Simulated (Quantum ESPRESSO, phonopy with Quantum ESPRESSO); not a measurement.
# Grüneisen parameters and expansion of ZrO2 (Fm-3m), part 6 of 8

Which modes of ZrO2 drive its thermal expansion?

Quantum ESPRESSO 7.5; DFT LDA, scalar-relativistic, plane waves, PseudoDojo norm-conserving pseudopotentials.

So far. Step 5 (Zone-centre response): The Born charges sum to zero within 1.9e-4 e; the rest is removed before use. Acoustic frequencies in this log differ from zero by the error of the sum rule, which ph.x does not impose. Step 6 (Forces on a displaced cell): At this level the gap is 3.36 eV on the k-mesh of the self-consistent run, which can miss the band edges.

The database entry behind the starting cell differs from later determinations by our own check (about 0.5 % short), so it need not match the best structure at ambient conditions.

**8. Lattice dynamics at this volume, V/V0 1**

This step: DFT LDA, scalar-relativistic, plane waves, PseudoDojo norm-conserving pseudopotentials (phonopy with Quantum ESPRESSO 4.10.0 / 7.5).

The job ended after 7.3 min (8 threads of Arm Neoverse V1, shared host; 48 min of CPU time).

This step gave:

```
point group                  : m-3m
highest frequency            : 694.7 cm⁻¹
lowest frequency on the path : -190.4 cm⁻¹
```

Phonopy, LO-TO term from ph.x's tensors. The phonon branches at the labelled points (cm⁻¹):

```
    point  branch 1  branch 2  branch 3  branch 4  branch 5  branch 6  branch 7  branch 8  branch 9
        Γ         0         0         0       265       265       583       583       583       667
        X      -190       140       140       321       321       360       565       565       695
        U        89       143       207       304       353       366       548       579       664
jump to K        89       143       207       304       353       366       548       579       664
        Γ         0         0         0       265       265       583       583       583       667
        L       128       128       269       410       410       517       518       518       596
        W       144       197       208       263       263       474       474       632       635
        X      -190       140       140       321       321       360       565       565       695
```

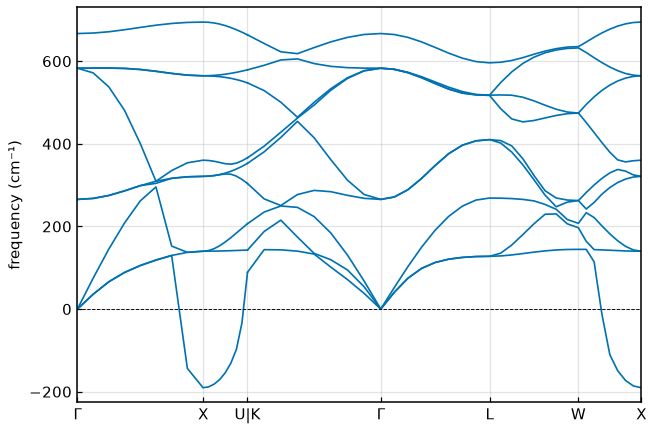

Phonon branches along the path.

The modes has structure finer than the step of the table below, so its rows give means over 100 cm⁻¹, whole bins alone (the curve runs from -194 to 725 cm⁻¹). Peaks (cm⁻¹: height): O 314.7: 0.0159, 580.8: 0.0290; Zr 135.4: 0.0423, 262.6: 0.0147.

Phonopy on the run's constants, 19x19x19 mesh, Gaussian sigma 6.6 cm⁻¹. The modes by wavenumber; means over each step; values in 1/cm⁻¹/cell:

```
wavenumber (cm⁻¹)        O       Zr
             -100   3.6e-4        0
                0   1.7e-4   7.4e-5
              100  0.00110   0.0128
              200  0.00285  0.00877
              300   0.0117  0.00712
              400   0.0105   5.3e-4
              500   0.0108   8.3e-5
              600   0.0185   3.8e-4
```

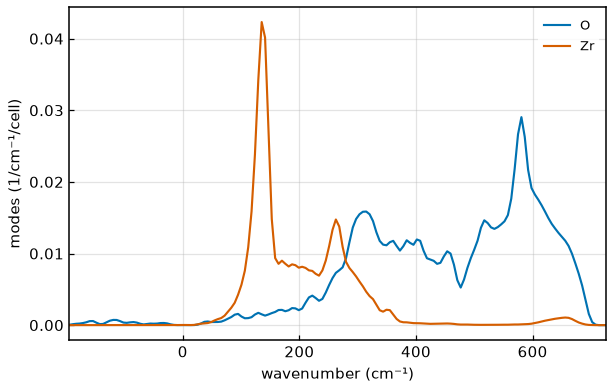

Modes, plotted against wavenumber.

No LO-TO term. The modes at Γ (shares of kinetic energy by element, %):

```
mode  frequency (cm⁻¹)  symmetry  Zr %  O %
   1               0.0       T1u    74   26
   2               0.0       T1u    74   26
   3               0.0       T1u    74   26
   4             265.4       T1u    26   74
   5             265.4       T1u    26   74
   6             265.4       T1u    26   74
   7             583.0       T2g     0  100
   8             583.0       T2g     0  100
   9             583.0       T2g     0  100
```

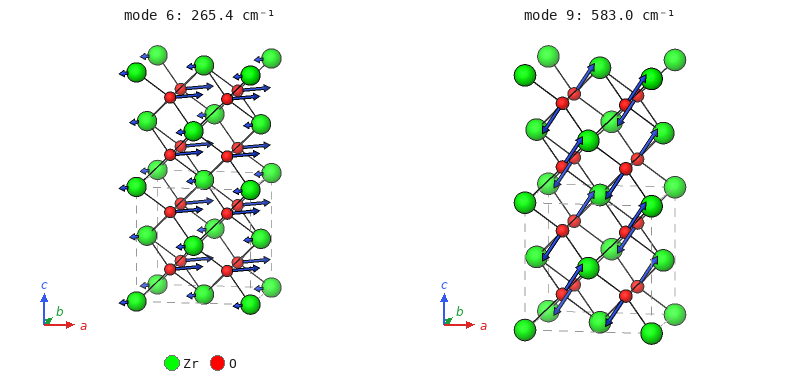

Displacement patterns of modes 6 and 9 at Γ; arrows are exaggerated. 1×1×2 conventional cells are drawn. Some periodic images of atoms are drawn too.

The lowest frequency on the path is -190 cm⁻¹, so the cell is unstable here and gives no valid free energy.

The time given is that of the 2 pw.x runs on displaced cells behind this step.

**9. Ground state at this cell, V/V0 1.015**

A tight ground state at this cell gives the energy of this member; its pressure is the stress at this cutoff, which can carry an offset from the finite basis.

This step: DFT LDA, scalar-relativistic, plane waves, PseudoDojo norm-conserving pseudopotentials (Quantum ESPRESSO 7.5).

System of this step: ZrO2. The structure is cubic, space group Fm-3m (No. 225). Conventional cell: a = 5.049 Å, b = 5.049 Å, c = 5.049 Å, α = 90.00°, β = 90.00°, γ = 90.00°. Zr has 8 O at 2.19 Å nearest. Nearest to O lie 4 Zr at 2.19 Å. Farther neighbours and most contacts between anions are not listed.

Contents of scf.in:

```
&CONTROL
  calculation = 'scf'
  prefix      = 'x'
  outdir      = './tmp'
  pseudo_dir  = './pseudo'
  tprnfor     = .true.
  tstress     = .true.
/
&SYSTEM
  ibrav       = 0
  nat         = 3
  ntyp        = 2
  ecutwfc     = 84.0
  occupations = 'fixed'
  nbnd        = 14
/
&ELECTRONS
  conv_thr         = 1.0d-12
  mixing_beta      = 0.7
  electron_maxstep = 100
/
ATOMIC_SPECIES
 Zr     91.2240  Zr.upf
 O      15.9990  O.upf
CELL_PARAMETERS angstrom
     0.000000000    2.524581062    2.524581062
     2.524581062    0.000000000    2.524581062
     2.524581062    2.524581062    0.000000000
ATOMIC_POSITIONS crystal
 Zr     0.000000000   0.000000000   0.000000000
 O      0.250000000   0.250000000   0.250000000
 O      0.750000000   0.750000000   0.750000000
K_POINTS automatic
 8 8 8 0 0 0
```

The run is started by

```sh
OMP_NUM_THREADS=1 mpirun -n 8 pw.x -nk 8 -in scf.in > scf.out
```

Log:

```text
[banner, memory and clock lines left out]
Program PWSCF v.7.5

     Message from routine setup:
     using ibrav=0 with symmetry is DISCOURAGED, use correct ibrav instead

     G-vector sticks info

     bravais-lattice index     =            0
     lattice parameter (alat)  =       6.7469  a.u.
     unit-cell volume          =     217.1674 (a.u.)^3
     number of atoms/cell      =            3
     number of atomic types    =            2
     number of electrons       =        24.00
[...]
atom    3 type  2   force =    -0.00000000   -0.00000000    0.00000000

     Total force =     0.000000     Total SCF correction =     0.000000

     Computing stress (Cartesian axis) and pressure

          total   stress  (Ry/bohr**3)                   (kbar)     P=      -39.35
[...]
0.00000000  -0.00026752   0.00000000            0.00      -39.35        0.00
   0.00000000   0.00000000  -0.00026752            0.00        0.00      -39.35

     XML data file, charge density, pseudopotentials, collected wavefunctions
[key lines of the parts left out:]
!    total energy              =    -167.86004831 Ry
convergence has been achieved in  16 iterations
```

Wall time 5.6 s (8 MPI ranks).

At this level the gap is 3.32 eV on the k-mesh of the self-consistent run, which can miss the band edges.

**10. Born charges and dielectric tensor**

In a polar crystal the Born charges and ε∞ give the long-range dipole term that a finite supercell misses. They are those of this k-mesh and were not tested on a denser one; where the gap is small they converge slowly, and the LO modes with them.

Contents of ph.in:

```
phonons
&INPUTPH
  prefix = 'x'
  outdir = './tmp'
  fildyn = 'x.dyn'
  tr2_ph = 1.0d-18
  epsil  = .true.
/
0.000000000 0.000000000 0.000000000
```

scf.in is that of step 9.

The run is started by

```sh
OMP_NUM_THREADS=1 mpirun -n 8 ph.x -nk 8 -in ph.in > ph.out
```

Log:

```text
[banner, memory and clock lines left out]
Program PHONON v.7.5

     ./tmp/x.save/

     IMPORTANT: XC functional enforced from input :
     Exchange-correlation= PW
                           (   1   4   0   0   0   0   0)
     Any further DFT definition will be discarded
     Please, verify this is what you really want

     G-vector sticks info

     Reading collected, re-writing distributed wavefunctions in ./tmp/

     Number and degeneracy of irreps per q-point
       N         xq(1)         xq(2)         xq(3)   N irreps
[...]
freq (    1) =       0.036161 [THz] =       1.206217 [cm-1]
     freq (    2) =       0.036161 [THz] =       1.206217 [cm-1]
     freq (    3) =       0.036161 [THz] =       1.206217 [cm-1]
[...]
freq (    8) =      17.081575 [THz] =     569.780003 [cm-1]
     freq (    9) =      17.081575 [THz] =     569.780003 [cm-1]
 **************************************************************************

     Mode symmetry, O_h (m-3m)  point group:

     freq (   1-   3) =          1.2  [cm-1]   --> T_1u G_15  G_4- I
     freq (   4-   6) =        248.3  [cm-1]   --> T_1u G_15  G_4- I
     freq (   7-   9) =        569.8  [cm-1]   --> T_2g G_25' G_5+ R
```

Wall time 98 s (8 MPI ranks).

ε∞:

```
5.79 0.00 0.00
0.00 5.79 0.00
0.00 0.00 5.79
```

The Born charges sum to zero within 2.1e-4 e; the rest is removed before use. Acoustic frequencies in this log differ from zero by the error of the sum rule, which ph.x does not impose.

**11. Forces on a displaced cell**

One atom (for the harmonic constants) or a pair of atoms (for the cubic ones) is moved by a few hundredths of an ångström; the forces on all atoms give a column of force constants. The threshold is tight because the forces are small.

System of this step: ZrO2. It takes space group Imm2 (No. 44, orthorhombic). Conventional cell: a = 7.141 Å, b = 10.098 Å, c = 7.141 Å, α = 90.00°, β = 90.00°, γ = 90.00°. Zr has 8 O at 2.17 to 2.20 Å nearest. Nearest to Zr lie 8 O at 2.19 Å. Nearest to O lie 4 Zr at 2.17 to 2.19 Å. Farther neighbours and most contacts between anions are not listed.

Contents of disp-00001.in:

```
&CONTROL
  calculation = 'scf'
  prefix      = 'x'
  outdir      = './tmp'
  pseudo_dir  = './pseudo'
  tprnfor     = .true.
  disk_io     = 'none'
/
&SYSTEM
  ibrav       = 0
  nat         = 24
  ntyp        = 2
  ecutwfc     = 84.0
  occupations = 'fixed'
  nbnd        = 98
/
&ELECTRONS
  conv_thr         = 1.0d-11
  mixing_beta      = 0.7
  electron_maxstep = 100
/
ATOMIC_SPECIES
 Zr     91.2240  Zr.upf
 O      15.9990  O.upf
CELL_PARAMETERS angstrom
     0.000000000    5.049162124    5.049162124
     5.049162124    0.000000000    5.049162124
     5.049162124    5.049162124    0.000000000
ATOMIC_POSITIONS crystal
 Zr     0.002800888   0.000000000   0.000000000
 Zr     0.500000000   0.000000000   0.000000000
 Zr     0.000000000   0.500000000   0.000000000
 Zr     0.500000000   0.500000000   0.000000000
 Zr     0.000000000   0.000000000   0.500000000
 Zr     0.500000000   0.000000000   0.500000000
 Zr     0.000000000   0.500000000   0.500000000
 Zr     0.500000000   0.500000000   0.500000000
 O      0.125000000   0.125000000   0.125000000
 O      0.625000000   0.125000000   0.125000000
 O      0.125000000   0.625000000   0.125000000
 O      0.625000000   0.625000000   0.125000000
 O      0.125000000   0.125000000   0.625000000
 O      0.625000000   0.125000000   0.625000000
 O      0.125000000   0.625000000   0.625000000
 O      0.625000000   0.625000000   0.625000000
 O      0.375000000   0.375000000   0.375000000
 O      0.875000000   0.375000000   0.375000000
 O      0.375000000   0.875000000   0.375000000
 O      0.875000000   0.875000000   0.375000000
 O      0.375000000   0.375000000   0.875000000
 O      0.875000000   0.375000000   0.875000000
 O      0.375000000   0.875000000   0.875000000
 O      0.875000000   0.875000000   0.875000000
K_POINTS automatic
 3 3 3 0 0 0
```

The run is started by

```sh
OMP_NUM_THREADS=1 mpirun -n 4 pw.x -nk 4 -in disp-00001.in > disp-00001.out
```

Log:

```text
[banner, memory and clock lines left out]
Program PWSCF v.7.5

     Message from routine setup:
     using ibrav=0 with symmetry is DISCOURAGED, use correct ibrav instead

     G-vector sticks info

     bravais-lattice index     =            0
     lattice parameter (alat)  =      13.4938  a.u.
     unit-cell volume          =    1737.3389 (a.u.)^3
     number of atoms/cell      =           24
     number of atomic types    =            2
     number of electrons       =       192.00
[...]
atom    1 type  1   force =     0.00000000   -0.00795048   -0.00795048
     atom    2 type  1   force =    -0.00000000    0.00495417    0.00495417
     atom    3 type  1   force =     0.00243292   -0.00246008    0.00252061
[...]
atom   23 type  2   force =     0.00038996    0.00046720    0.00046720
     atom   24 type  2   force =    -0.00054985    0.00028134    0.00028134

     Total force =     0.016131     Total SCF correction =     0.000003
     Message from routine punch:
     Nothing written, as per user request (disk_io='none')
[key lines of the parts left out:]
!    total energy              =   -1342.88015781 Ry
convergence has been achieved in  18 iterations
```

Run time: 4.9 min. Hardware: 4 MPI ranks.

**12. Lattice dynamics at this volume, V/V0 1.015**

This step: DFT LDA, scalar-relativistic, plane waves, PseudoDojo norm-conserving pseudopotentials (phonopy with Quantum ESPRESSO 4.10.0 / 7.5).

It took 7.7 min on 8 threads.

The lowest frequency on the path is -202 cm⁻¹, so the cell is unstable here and gives no valid free energy. The highest zone-centre mode (no LO–TO term) moved by -2.2 % for a volume change of +1.5 %.

The time given is that of the 2 pw.x runs on displaced cells behind this step.

**13. Ground state at this cell, V/V0 0.985**

A tight ground state at this cell gives the energy of this member; its pressure is the stress at this cutoff, which can carry an offset from the finite basis.

This step: DFT LDA, scalar-relativistic, plane waves, PseudoDojo norm-conserving pseudopotentials (Quantum ESPRESSO 7.5).

System of this step: ZrO2. It takes space group Fm-3m (No. 225, cubic). Conventional cell: a = 4.999 Å, b = 4.999 Å, c = 4.999 Å, α = 90.00°, β = 90.00°, γ = 90.00°. Zr has 8 O at 2.16 Å nearest. Nearest to O lie 4 Zr at 2.16 Å. Farther neighbours and most contacts between anions are not listed.

scf.in: that of step 10 with these lines changed.

```diff
@@ -25,5 +25,5 @@
 CELL_PARAMETERS angstrom
-     0.000000000    2.524581062    2.524581062
-     2.524581062    0.000000000    2.524581062
-     2.524581062    2.524581062    0.000000000
+     0.000000000    2.499459186    2.499459186
+     2.499459186    0.000000000    2.499459186
+     2.499459186    2.499459186    0.000000000
 ATOMIC_POSITIONS crystal
```

The run is started by

```sh
OMP_NUM_THREADS=1 mpirun -n 8 pw.x -nk 8 -in scf.in > scf.out
```

Log:

```text
[banner, memory and clock lines left out]
Program PWSCF v.7.5

     Message from routine setup:
     using ibrav=0 with symmetry is DISCOURAGED, use correct ibrav instead

     G-vector sticks info

     bravais-lattice index     =            0
     lattice parameter (alat)  =       6.6797  a.u.
     unit-cell volume          =     210.7486 (a.u.)^3
     number of atoms/cell      =            3
     number of atomic types    =            2
     number of electrons       =        24.00
[...]
atom    3 type  2   force =    -0.00000000   -0.00000000    0.00000000

     Total force =     0.000000     Total SCF correction =     0.000000

     Computing stress (Cartesian axis) and pressure

          total   stress  (Ry/bohr**3)                   (kbar)     P=       42.11
[...]
0.00000000   0.00028626   0.00000000            0.00       42.11        0.00
   0.00000000   0.00000000   0.00028626            0.00        0.00       42.11

     XML data file, charge density, pseudopotentials, collected wavefunctions
[key lines of the parts left out:]
!    total energy              =    -167.86001248 Ry
convergence has been achieved in  15 iterations
```

It took 5.3 s on 8 MPI ranks.

The run ends at a pressure of 4.21 GPa.

**14. Zone-centre response**

In a polar crystal the Born charges and ε∞ give the long-range dipole term that a finite supercell misses. They are those of this k-mesh and were not tested on a denser one; where the gap is small they converge slowly, and the LO modes with them.

ph.in is that of step 10.

scf.in is that of step 13.

The run is started by

```sh
OMP_NUM_THREADS=1 mpirun -n 8 ph.x -nk 8 -in ph.in > ph.out
```

Log:

```text
[banner, memory and clock lines left out]
Program PHONON v.7.5

     ./tmp/x.save/

     IMPORTANT: XC functional enforced from input :
     Exchange-correlation= PW
                           (   1   4   0   0   0   0   0)
     Any further DFT definition will be discarded
     Please, verify this is what you really want

     G-vector sticks info

     Reading collected, re-writing distributed wavefunctions in ./tmp/

     Number and degeneracy of irreps per q-point
       N         xq(1)         xq(2)         xq(3)   N irreps
[...]
freq (    1) =       0.022325 [THz] =       0.744671 [cm-1]
     freq (    2) =       0.022325 [THz] =       0.744671 [cm-1]
     freq (    3) =       0.022325 [THz] =       0.744671 [cm-1]
[...]
freq (    8) =      17.878222 [THz] =     596.353303 [cm-1]
     freq (    9) =      17.878222 [THz] =     596.353303 [cm-1]
 **************************************************************************

     Mode symmetry, O_h (m-3m)  point group:

     freq (   1-   3) =          0.7  [cm-1]   --> T_1u G_15  G_4- I
     freq (   4-   6) =        281.8  [cm-1]   --> T_1u G_15  G_4- I
     freq (   7-   9) =        596.4  [cm-1]   --> T_2g G_25' G_5+ R
```

Elapsed: 97 s, on 8 MPI ranks.

The Born charges sum to zero within 1.9e-4 e; the rest is removed before use. Acoustic frequencies in this log differ from zero by the error of the sum rule, which ph.x does not impose.

**15. A displaced supercell**

One atom (for the harmonic constants) or a pair of atoms (for the cubic ones) is moved by a few hundredths of an ångström; the forces on all atoms give a column of force constants. The threshold is tight because the forces are small.

System of this step: ZrO2. Symmetry: Imm2, No. 44, orthorhombic system. Conventional cell: a = 7.070 Å, b = 9.998 Å, c = 7.070 Å, α = 90.00°, β = 90.00°, γ = 90.00°. Nearest to Zr lie 8 O at 2.15 to 2.18 Å. Zr has 8 O at 2.16 Å nearest. Nearest to Zr lie 8 O at 2.16 Å. O has 4 Zr at 2.15 to 2.16 Å nearest. Farther neighbours and most contacts between anions are not listed.

disp-00001.in: that of step 11 with these lines changed.

```diff
@@ -25,7 +25,7 @@
 CELL_PARAMETERS angstrom
-     0.000000000    5.049162124    5.049162124
-     5.049162124    0.000000000    5.049162124
-     5.049162124    5.049162124    0.000000000
+     0.000000000    4.998918371    4.998918371
+     4.998918371    0.000000000    4.998918371
+     4.998918371    4.998918371    0.000000000
 ATOMIC_POSITIONS crystal
- Zr     0.002800888   0.000000000   0.000000000
+ Zr     0.002829039   0.000000000   0.000000000
  Zr     0.500000000   0.000000000   0.000000000
```

The run is started by

```sh
OMP_NUM_THREADS=1 mpirun -n 4 pw.x -nk 4 -in disp-00001.in > disp-00001.out
```

Log:

```text
[banner, memory and clock lines left out]
Program PWSCF v.7.5

     Message from routine setup:
     using ibrav=0 with symmetry is DISCOURAGED, use correct ibrav instead

     G-vector sticks info

     bravais-lattice index     =            0
     lattice parameter (alat)  =      13.3595  a.u.
     unit-cell volume          =    1685.9890 (a.u.)^3
     number of atoms/cell      =           24
     number of atomic types    =            2
     number of electrons       =       192.00
[...]
atom    1 type  1   force =    -0.00000000   -0.00905431   -0.00905431
     atom    2 type  1   force =    -0.00000000    0.00516491    0.00516491
     atom    3 type  1   force =     0.00253917   -0.00254297    0.00262498
[...]
atom   23 type  2   force =     0.00011977    0.00072184    0.00072184
     atom   24 type  2   force =    -0.00030228    0.00051737    0.00051737

     Total force =     0.017586     Total SCF correction =     0.000010
     Message from routine punch:
     Nothing written, as per user request (disk_io='none')
[key lines of the parts left out:]
!    total energy              =   -1342.87984684 Ry
convergence has been achieved in  17 iterations
```

It took 4.5 min on 4 MPI ranks.

**16. Lattice dynamics at this volume, V/V0 0.985**

This step: DFT LDA, scalar-relativistic, plane waves, PseudoDojo norm-conserving pseudopotentials (phonopy with Quantum ESPRESSO 4.10.0 / 7.5).

It took 7.1 min on 8 threads.

Phonopy, LO-TO term from ph.x's tensors. The phonon branches at the labelled points (cm⁻¹):

```
    point  branch 1  branch 2  branch 3  branch 4  branch 5  branch 6  branch 7  branch 8  branch 9
        Γ         0         0         0       282       282       596       596       596       679
        X      -177       148       148       335       335       367       578       578       708
        U       118       150       215       312       366       377       560       591       676
jump to K       118       150       215       312       366       378       560       591       676
        Γ         0         0         0       282       282       596       596       596       679
        L       133       133       281       423       423       526       530       530       608
        W       154       214       224       270       270       487       487       645       648
        X      -177       148       148       335       335       367       578       578       708
```

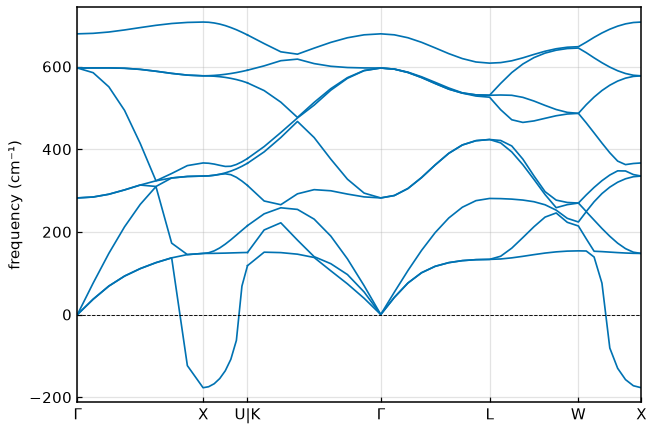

Phonon branches along the path.

The lowest frequency on the path is -177 cm⁻¹, so the cell is unstable here and gives no valid free energy. The highest zone-centre mode (no LO–TO term) moved by +2.3 % for a volume change of -1.5 %.

The time given is that of the 2 pw.x runs on displaced cells behind this step.

(Continued in part 7 of 8.)

[Logs are printed without paths, hosts, clocks, repeated set-up lines and the standing remarks that a program may print on its own settings, such as how far it seeks lower states.]

[Hosts, paths, dates, database ids (printed as entryN), source tags and the programs' standing remarks are cut or masked in the printed files.]

[A step with changed settings may run another functional than the one named; its input shows which.]

[Of the runs on displaced cells, only some may be shown.]
